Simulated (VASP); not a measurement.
# InCu₂ seen along its three axes

InCu₂, hexagonal, space group P6₃/mmc (No. 194); a = 4.396 Å and c = 5.260 Å. The picture shows the structure after relaxing cell and atoms with PBEsol in VASP.

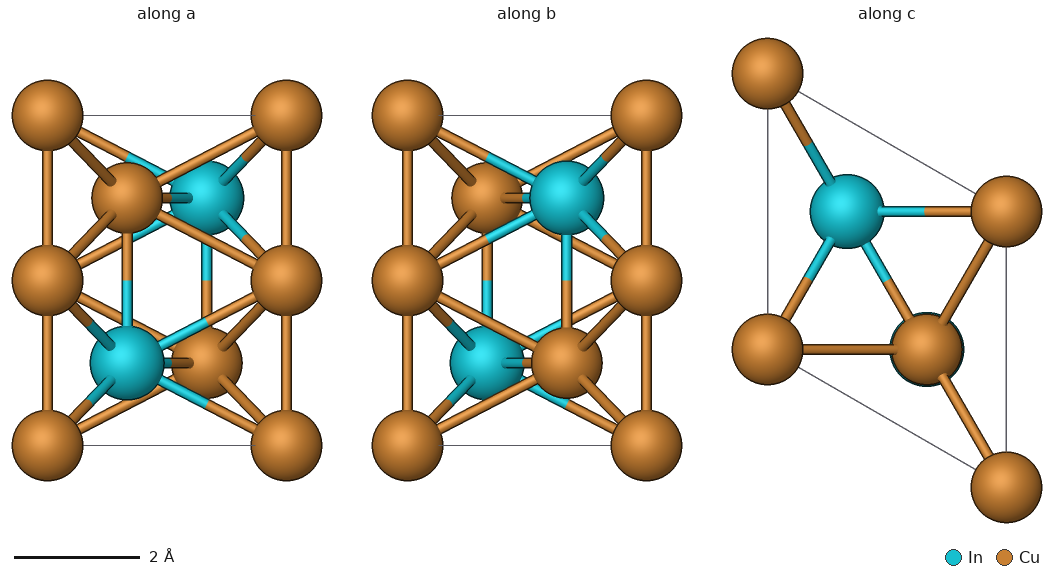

Down c the outline of the cell is a rhombus with angles of 60° and 120°, 4.40 Å on a side. The other two views show the cell's height c = 5.26 Å.

Atoms that lie behind one another merge in such a view: the 16 balls drawn show at 10 places down a, 10 places down b and 6 places down c.

Run time: 2.6 min on 8 MPI ranks of AMD EPYC 9R45 (Zen 5), shared host (VASP, cell relaxation, PBEsol, InCu2, 6 atoms, k-mesh 10×10×8, cutoff 520 eV).
